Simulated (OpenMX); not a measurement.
System: PbSe, space group Fm-3m (No. 225).

The given structure:
```cif
data_structure
_symmetry_space_group_name_H-M 'P 1'
_symmetry_Int_Tables_number 1
_cell_length_a 4.3284
_cell_length_b 4.3284
_cell_length_c 4.3284
_cell_angle_alpha 60.000
_cell_angle_beta 60.000
_cell_angle_gamma 60.000
_cell_volume 57.34
loop_
_atom_site_label
_atom_site_type_symbol
_atom_site_fract_x
_atom_site_fract_y
_atom_site_fract_z
_atom_site_occupancy
Pb1 Pb 0.00000 0.00000 0.00000 1
Se1 Se 0.50000 0.50000 0.50000 1
```

How it was computed, with OpenMX 3.8.5: DFT in numerical atomic orbitals with pseudopotentials, non-collinear spins; energies at scaled volumes of the given cell, shape and fractions fixed, counted from the fit's minimum, third-order Birch-Murnaghan fit. Level: LDA, spin-orbit coupling, noncollinear.

- k mesh: 7×7×7
- occupations: Fermi–Dirac
- smearing width: 0.05 eV
- potentials: OpenMX 2013 LDA set
- program settings: basis quick, basis files Pb Pb8.0-s3p2d2, basis files Se Se7.0-s3p2d1, grid cutoff 6802.85 eV, grid points 48-48-48

Predict the energy against volume. The volume takes the values 26.95, 27.52, 28.10, 28.67, 29.24, 29.82, 30.39 Å³/atom.

A third-order Birch–Murnaghan fit gives V0 = 27.79 Å³/atom, B0 = 57.5 GPa and B′ = 4.4. The energy is 4.83 meV/atom at volume 26.95 Å³/atom and 37.10 meV/atom at 30.39 Å³/atom; the lowest computed point is at volume 27.52 Å³/atom (0.50 meV/atom).

```json
{"volume (Å³/atom)": "26.95", "energy (meV/atom)": "4.83"}
{"volume (Å³/atom)": "27.52", "energy (meV/atom)": "0.50"}
{"volume (Å³/atom)": "28.10", "energy (meV/atom)": "0.58"}
{"volume (Å³/atom)": "28.67", "energy (meV/atom)": "4.69"}
{"volume (Å³/atom)": "29.24", "energy (meV/atom)": "12.41"}
{"volume (Å³/atom)": "29.82", "energy (meV/atom)": "23.35"}
{"volume (Å³/atom)": "30.39", "energy (meV/atom)": "37.10"}
```

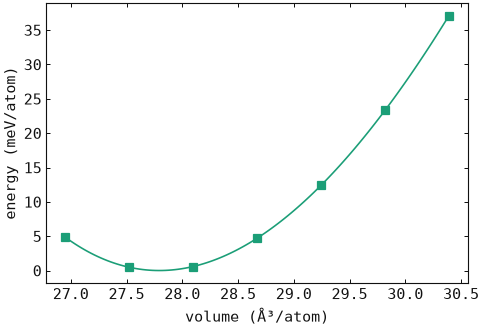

Note: few d functions beyond semicore.

Cost: 7 of the runs behind this (LDA single point with spin-orbit coupling; inputs of 2 atoms) needed 3 to 3.6 min of wall time each (median 3.2 min), on one thread of Arm Neoverse V1. Launch command: `openmx PbSe.dat -nt 1 > PbSe.std`. The hosts were shared, so the times are rough.
